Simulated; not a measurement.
## The energy per atom of Se (trigonal (grey) selenium)

Wanted: Se (trigonal (grey) selenium) at rest, in the settings of the defect cells.

Program: an electronic-structure code. Level of theory: plane-wave PAW DFT, PBEsol; relaxation of a reference phase for chemical potentials; PAW set soft_1. Results are calculated unless marked as measured.

### 1. The starting structure

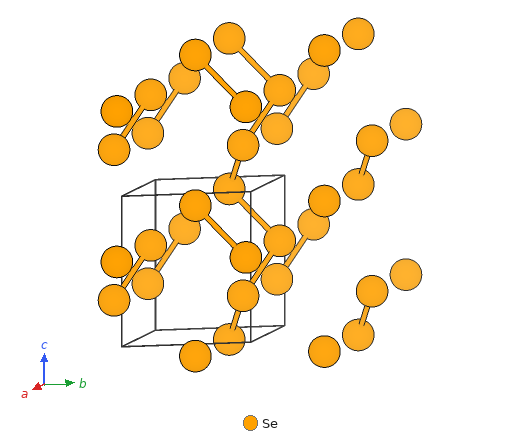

The cell as given, slightly off an axis (selenium orange). 2×2×2 cells are drawn. Bonds to atoms that aren't drawn are left out. Some periodic images of atoms are drawn too.

Coordinates:

```cif
data_structure
_symmetry_space_group_name_H-M 'P 1'
_symmetry_Int_Tables_number 1
_cell_length_a 4.3662
_cell_length_b 4.3662
_cell_length_c 4.9536
_cell_angle_alpha 90.000
_cell_angle_beta 90.000
_cell_angle_gamma 120.000
_cell_volume 81.78
loop_
_atom_site_label
_atom_site_type_symbol
_atom_site_fract_x
_atom_site_fract_y
_atom_site_fract_z
_atom_site_occupancy
Se1 Se 0.22540 0.00000 0.33333 1
Se2 Se 0.00000 0.22540 0.66667 1
Se3 Se 0.77460 0.77460 0.00000 1
```

### 2. Reference phase

Lattice and positions are set free, within the symmetry that the program keeps.

File pbesol/input.yaml:

```yaml
crystal:
  lattice:
    - [4.3662, 0.0, 0.0]
    - [-2.1831, 3.781240118, 0.0]
    - [0.0, 0.0, 4.9536]
  atoms:
    - { symbol: Se, position: [0.2254, 0.0, 0.3333333333] }
    - { symbol: Se, position: [0.0, 0.2254, 0.6666666667] }
    - { symbol: Se, position: [0.7746, 0.7746, 0.0] }
basis:
  ecutwfc: 420
  xc_grid: 2
hamiltonian:
  xc: pbesol
  pseudopotentials: { kind: paw, paw: { folder: soft_1 }, xc_functional: pbe }
kpoints:
  mp_grid: { grid: [7, 7, 6] }
scf:
  occupations: { method: fermi_dirac, width: 0.01 }
  max_iter: 150
output:
  forces: true
  stress: true
relax:
  f_tol: 0.01
  max_steps: 60
  cell: {}
checkpoint:
  write: "../pbesol.run"
  compress: false
  write_wavefunctions: false
  write_every: 100000
```

Command:

```console
> dft run input.yaml --threads 2 --pin off --max-ram 7536MiB --backend cpu --events-out ev --progress --plain --runs-dir out
```

Numbers of over 12 decimals in the logs are rounded to 6 here.

What it wrote:

```text
[... repeated set-up lines and file paths are left out, and long positions are rounded to six places ...]
Engine: dft, aarch64-unknown-linux-gnu
Pseudopotentials: kind: paw
Pseudopotential: Se, paw, valence charge 16, recommended cutoff 420 eV (normal), soft_1/Se.paw
Functional definition: PBEsol
  exchange = pbesol_x
  correlation = pbesol_c
Crystal: 3 atoms, lattice volume = 81.782 Å³
Basis set: ecut = 420 eV, 1583 PW (Γ), exchange–correlation on 60×60×72 points (8 copies of the dense FFT grid, shifted against one another)
Bands: 29, of which v1, the nominal top of the filled ones, is band 24 counted from 1 (23 counted from 0)
Symmetry: 6 space group operations
Space group: P3121 (ITA 152), of the structure as read, at distance tolerance 4.3e-5 Å
k-points: 40 of 294 (time reversal used)
Non-local potential: Se, projectors of the file, l = 0: 2, l = 1: 2, l = 2: 3, l = 3: 1
PAW form: soft (Blöchl's): semilocal exchange-correlation on the pseudo side does not see the compensation charge
PAW frozen core: Se, regenerated for the run's functional, and the local potential with it (the file was generated under x = pbe(κ = 0.804, μ = 0.219515), c = pbe(β = 0.066725))
PAW one-centre angular grid: Se, 590 points (default); XC on 64 Gauss nodes
Initial density: superposition of atomic densities (chi_scale 0.1, normalization cell)
Initial wavefunctions: pseudopotential atomic-orbital guess
Functional: x = pbesol(κ = 0.804, μ = 0.123457), c = pbesol(β = 0.046)
SCF iter   1: F=—  HF=-16272.668356 eV  |F-HF|=—  |Δ(HF+E_count)|=         —  Δρ=2.72e-2  dr2=3.68e-1  ethr=3.10e-3  ⟨swp⟩=6.2  Hψ=4835  notcnv=0
preconditioner: auto → Resta (q_TF=auto, 2.496 Å⁻¹)  ε∞=3.8  [insulator: Δε(μ)=1.249 eV  Ē_g=10.406 eV  σ=0.010 eV  W_gap=1.00  n_scr=20 (ndim 8)  ℏωp=17.4 eV  f_vac=0.063  D(μ)=0.00/eV (n_scr^D=0)  ε∞_Penn≈3.8]
SCF iter   2: F=—  HF=-16272.599397 eV  |F-HF|=—  |Δ(HF+E_count)|=   6.90e-2  Δρ=1.48e-2  dr2=1.11e-1  ethr=7.66e-4  ⟨swp⟩=2.0  Hψ=1639  notcnv=0  defer=40
SCF iter   3: F=—  HF=-16272.576142 eV  |F-HF|=—  |Δ(HF+E_count)|=   2.33e-2  Δρ=1.37e-3  dr2=1.11e-3  ethr=2.32e-4  ⟨swp⟩=2.0  Hψ=1562  notcnv=0  defer=40
SCF iter   4: F=—  HF=-16272.576782 eV  |F-HF|=—  |Δ(HF+E_count)|=   6.40e-4  Δρ=3.36e-4  dr2=7.81e-5  ethr=2.30e-6  ⟨swp⟩=2.0  Hψ=2240  notcnv=0  defer=40
SCF iter   5: F=—  HF=-16272.576759 eV  |F-HF|=—  |Δ(HF+E_count)|=   2.33e-5  Δρ=1.41e-4  dr2=2.03e-5  ethr=1.63e-7  ⟨swp⟩=2.0  Hψ=2232  notcnv=0  defer=40
SCF iter   6: F=—  HF=-16272.576784 eV  |F-HF|=—  |Δ(HF+E_count)|=   2.56e-5  Δρ=4.53e-5  dr2=2.23e-6  ethr=4.22e-8  ⟨swp⟩=2.0  Hψ=1480  notcnv=0  defer=40
SCF iter   7: F=-16272.576787 eV  HF=-16272.576787 eV  |F-HF|=7.73e-8  |Δ(HF+E_count)|=   3.21e-6  Δρ=8.33e-6  dr2=5.30e-8  ethr=2.08e-10  ⟨swp⟩=3.9  Hψ=5031  notcnv=0
SCF 1 converged in 7 iterations: F = -16272.576787 eV  dr2 = 5.30e-8
  greatest PAW one-centre occupation: 1.000 electrons in one spin orbital (limit 2), on the Se atom at site 1 (counted from 0), in its partial waves of l = 2
relax step   1: F+E_penalty+E_count = -16272.57678746 eV  Δ(F+E_penalty+E_count) = +0.000e0 eV  max|allowed force component| = 2.858e-1 eV/Å  Δτ_max = 0.0000 Å  P = +0.158 GPa  Ω = 81.782 Å³  (7 SCF iters, dr2 threshold 1.00e-7 eV, accepted)
[... the SCF cycles and remarks between the steps are left out from here to the last step ...]
relax step   2: F+E_penalty+E_count = -16272.61620341 eV  Δ(F+E_penalty+E_count) = -3.942e-2 eV  max|allowed force component| = 1.862e-1 eV/Å  Δτ_max = 0.0487 Å  P = +0.615 GPa  Ω = 76.637 Å³  energy of the carried Pulay correction = +6.072e-4 eV  (5 SCF iters, dr2 threshold 3.00e-7 eV, accepted)
relax step   3: F+E_penalty+E_count = -16272.64651263 eV  Δ(F+E_penalty+E_count) = -3.031e-2 eV  max|allowed force component| = 1.136e-1 eV/Å  Δτ_max = 0.0725 Å  P = -0.204 GPa  Ω = 71.727 Å³  energy of the carried Pulay correction = +1.225e-3 eV  (6 SCF iters, dr2 threshold 3.00e-7 eV, accepted)
relax step   4: F+E_penalty+E_count = -16272.64876019 eV  Δ(F+E_penalty+E_count) = -2.248e-3 eV  max|allowed force component| = 1.214e-2 eV/Å  Δτ_max = 0.0133 Å  P = +0.365 GPa  Ω = 71.604 Å³  energy of the carried Pulay correction = +1.241e-3 eV  (5 SCF iters, dr2 threshold 3.00e-7 eV, accepted)
relax step   5: F+E_penalty+E_count = -16272.64818198 eV  Δ(F+E_penalty+E_count) = +5.782e-4 eV  max|allowed force component| = 1.074e-2 eV/Å  Δτ_max = 0.0123 Å  P = -0.424 GPa  Ω = 72.990 Å³  energy of the carried Pulay correction = +1.062e-3 eV  (5 SCF iters, dr2 threshold 3.00e-7 eV, rejected (line search))
relax step   6: F+E_penalty+E_count = -16272.64931696 eV  Δ(F+E_penalty+E_count) = -5.568e-4 eV  max|allowed force component| = 2.294e-4 eV/Å  Δτ_max = 0.0058 Å  P = +0.012 GPa  Ω = 72.286 Å³  energy of the carried Pulay correction = +1.153e-3 eV  (7 SCF iters, accepted)
Basis set: ecut = 420 eV, 1409 PW (Γ), exchange–correlation on 54×54×72 points (8 copies of the dense FFT grid, shifted against one another)
Initial wavefunctions: pseudopotential atomic-orbital guess (no wavefunctions were taken with the density)
iter 1 solved again at ethr=1.18e-7 eV; its pass at ethr=3.10e-3 eV (dr2=5.67e-5 eV) is discarded
SCF iter   1: F=—  HF=-16272.647499 eV  |F-HF|=—  |Δ(HF+E_count)|=         —  Δρ=4.75e-4  dr2=4.55e-6  ethr=1.18e-7  ⟨swp⟩=2.8  Hψ=7745  notcnv=0
SCF iter   2: F=—  HF=-16272.648249 eV  |F-HF|=—  |Δ(HF+E_count)|=   7.49e-4  Δρ=2.41e-4  dr2=1.34e-6  ethr=9.47e-9  ⟨swp⟩=3.0  Hψ=2120  notcnv=0
SCF iter   3: F=—  HF=-16272.648462 eV  |F-HF|=—  |Δ(HF+E_count)|=   2.13e-4  Δρ=3.30e-5  dr2=3.58e-8  ethr=2.79e-9  ⟨swp⟩=2.0  Hψ=1411  notcnv=0
SCF iter   4: F=—  HF=-16272.648465 eV  |F-HF|=—  |Δ(HF+E_count)|=   3.76e-6  Δρ=3.26e-6  dr2=1.74e-9  ethr=7.45e-11  ⟨swp⟩=2.0  Hψ=2097  notcnv=0
SCF iter   5: F=—  HF=-16272.648465 eV  |F-HF|=—  |Δ(HF+E_count)|=   3.07e-8  Δρ=5.10e-7  dr2=2.25e-10  ethr=3.64e-12  ⟨swp⟩=3.0  Hψ=2120  notcnv=0
SCF iter   6: F=-16272.648465 eV  HF=-16272.648465 eV  |F-HF|=5.09e-11  |Δ(HF+E_count)|=  2.11e-10  Δρ=1.89e-7  dr2=2.81e-11  ethr=1.00e-12  ⟨swp⟩=6.0  Hψ=5315  notcnv=0
SCF 7 converged in 6 iterations: F = -16272.648465 eV  dr2 = 2.81e-11
relax step   7: F+E_penalty+E_count = -16272.64846533 eV  Δ(F+E_penalty+E_count) = +8.516e-4 eV  max|allowed force component| = 7.638e-5 eV/Å  Δτ_max = 0.0000 Å  P = +0.007 GPa  Ω = 72.286 Å³  stress off target by 8.38e-3 GPa  SCF on the basis re-selected at this cell (its energy is not comparable with the rows above)  (6 SCF iters)
basis re-selected at this cell: Δ(F+E_penalty+E_count) = +8.516e-4 eV, ΔP = -0.004 GPa vs the last step (what re-selecting the basis moved, of the pressure what is left beyond the Pulay correction that the steps carried, after the strain that the cell walked [...]
SCF converged after 6 iterations
Free energy (F): -16272.648465 eV
Harris-Foulkes:  -16272.648465 eV  (|F-HF|=5.09e-11)
Internal energy: -16272.648465 eV  (E = F + TS)
E sigma→0 (E₀):  -16272.648465 eV
Fermi energy:    8.522370 eV
--- Per-component energies (eV) ---
  E_band       = -1178.241796
  E_kinetic    = 328.472227
  E_local      = -7817.746037  (includes V_loc(G=0)·N_el)
  E_nonlocal   = -1055.497156
  E_hartree    = 4102.783112
  E_xc         = -251.959146
  E_vxc        = -268.659764  (∫ρ·V_xc dr)
  E_paw        = -6260.050741  (= ΣΔE_a)
  E_vpaw       = -570.376386  (= ΣTr[D̂ρ^β])
  E_aug_tail   = -0.001109  (compensation charges beyond the density's cutoff)
  E_ewald      = -5321.674972
  E_core_change = 3.025355  (= ΣΔE_core)
  E_smearing   = -0.000000  (= −TS)
  E_closure    = -0.000000  (closes the sum)
  Σ components = -16272.648465   (vs F -16272.648465, Δ=0.00e0)
--- Forces (eV/Å), atoms counted from 1 ---
  atom   1  Se     0.00007638    -0.00000000    -0.00000000
  atom   2  Se    -0.00003819     0.00006615     0.00000000
  atom   3  Se    -0.00003819    -0.00006615     0.00000000
  max |Σ_I F_I| component: 3.47e-18 eV/Å
--- Stress (GPa, compression-positive) ---
        0.006499       0.000000      -0.000000
        0.000000       0.006499      -0.000000
       -0.000000      -0.000000       0.008380
  P = ⅓ Tr σ = 0.0071 GPa (0.071 kbar)
--- Relaxed structure (6 steps of the walk, 5 accepted, 1 SCFs on fresh bases) ---
  F+E_penalty+E_count = -16272.64846533 eV   max|allowed force component| = 7.638e-5 eV/Å   (the final SCF, on the basis selected at the relaxed cell)
  cell:  # Å, volume = 72.2861 Å³
    - [4.036334, 0, -2.311252700587584e-17]
    - [-2.018167, 3.495567, 1.1556263502937925e-17]
    - [-2.622193527011161e-17, 0, 5.123301]
  atoms:
    - { symbol: Se, position: [0.248757, -6.881565657724691e-19, 0.333333] }
    - { symbol: Se, position: [-9.54680525874967e-18, 0.248757, 0.666667] }
    - { symbol: Se, position: [0.751243, 0.751243, -1.3196201553576216e-18] }
```

Elapsed: 34 s, on 2 threads of Arm Neoverse V2, shared host; peak memory 0.34 GiB.

The steps of the relaxation:

| step | energy less that of the first step (eV) | largest force component (eV/Å) | pressure (GPa) | volume (Å³) |
| --- | --- | --- | --- | --- |
| 1 | 0.0000 | 0.2858 | 0.16 | 81.78 |
| 2 | -0.0394 | 0.1862 | 0.62 | 76.64 |
| 3 | -0.0697 | 0.1135 | -0.20 | 71.73 |
| 4 | -0.0720 | 0.0121 | 0.37 | 71.60 |
| 5 | -0.0714 | 0.0107 | -0.42 | 72.99 |
| 6 | -0.0725 | 0.0002 | 0.01 | 72.29 |
| 7* | -0.0717 | 0.0001 | 0.01 | 72.29 |

Relaxation steps marked * repeat the geometry before them on a plane-wave basis chosen anew for their cell, so energy and pressure can jump there. Relaxation step 5 was tried and not accepted.

Forces are held to the 6 operations that the run works with; a distortion that breaks them can't arise in this run.

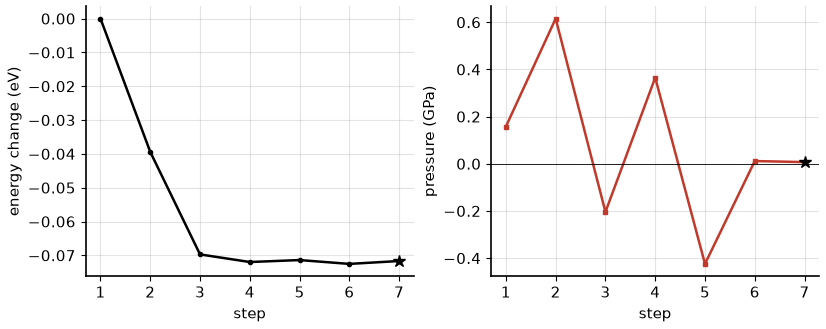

Energy and pressure along the relaxation. Stars mark steps on a basis chosen anew.

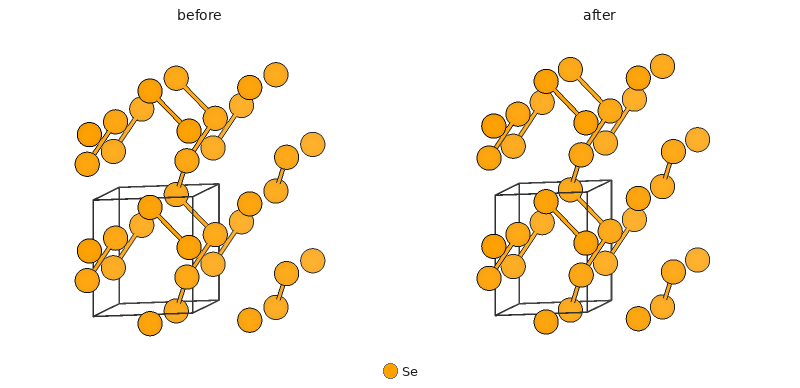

Before and after, at one scale. Bonds to atoms that aren't drawn are left out.

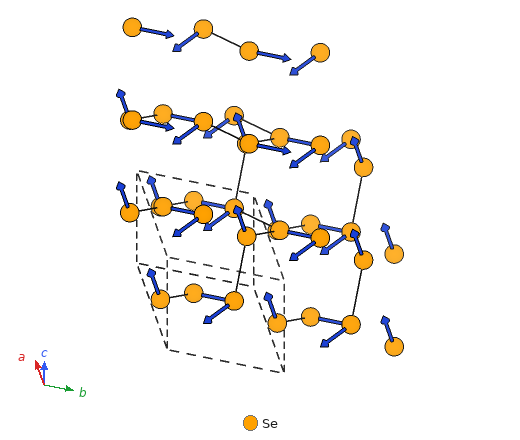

Displacements in the relaxation, exaggerated, measured against the changing cell; the longest in the cell stands for 0.09 Å. Bonds to atoms that aren't drawn are left out. 2×2×2 cells are drawn. Some periodic images of atoms are drawn too.

| conventional cell, symmetrised | before | after | change |
| --- | --- | --- | --- |
| a (Å) | 4.366 | 4.036 | -7.6 % |
| b (Å) | 4.366 | 4.036 | -7.6 % |
| c (Å) | 4.954 | 5.123 | +3.4 % |
| volume (Å³/atom) | 27.26 | 24.10 | -11.6 % |

The atoms that moved most (Å, as changes of fractional coordinates times the final cell):

| atom | dx | dy | dz | length |
| --- | --- | --- | --- | --- |
| Se1 | 0.094 | 0.000 | 0.000 | 0.094 |
| Se2 | -0.047 | 0.082 | 0.000 | 0.094 |
| Se3 | -0.047 | -0.082 | 0.000 | 0.094 |

Final coordinates:

```
Se
1.0
     4.03633    0.00000    0.00000
    -2.01817    3.49557    0.00000
     0.00000    0.00000    5.12330
Se
3
Direct
  0.24876 0.00000 0.33333
  0.00000 0.24876 0.66667
  0.75124 0.75124 0.00000
```

Numbers from this step:

```yaml
energy_per_atom_on_the_program_s_zero: -5424.2162 eV
```

The relaxation ends with a largest force component of 7.6e-5 eV/Å and a pressure of 0.01 GPa.

### 3. Outcome

* volume per atom, start and end: 27.26 and 24.10 Å³
* cell vectors at the end, lengths: 4.036, 4.036, 5.123 Å

**Reading.** The cell shrank by 11.6 % in volume. From the first step to the last the energy fell by 0.072 eV, across changes of basis, and the largest move was 0.09 Å (Se1 and 2 other atoms alike). The energy per atom is on the program's own zero and has a meaning only in differences between runs alike.

[Logs are printed without paths, hosts, clocks, repeated set-up lines and the standing remarks that a program may print on its own settings, such as how far it seeks lower states.]

[Elemental Th, Pa, Ac and Ra were run at their measured lattice, without relaxation.]

[Hosts, paths, dates, database ids (printed as entryN), source tags and the programs' standing remarks are cut or masked in the printed files.]
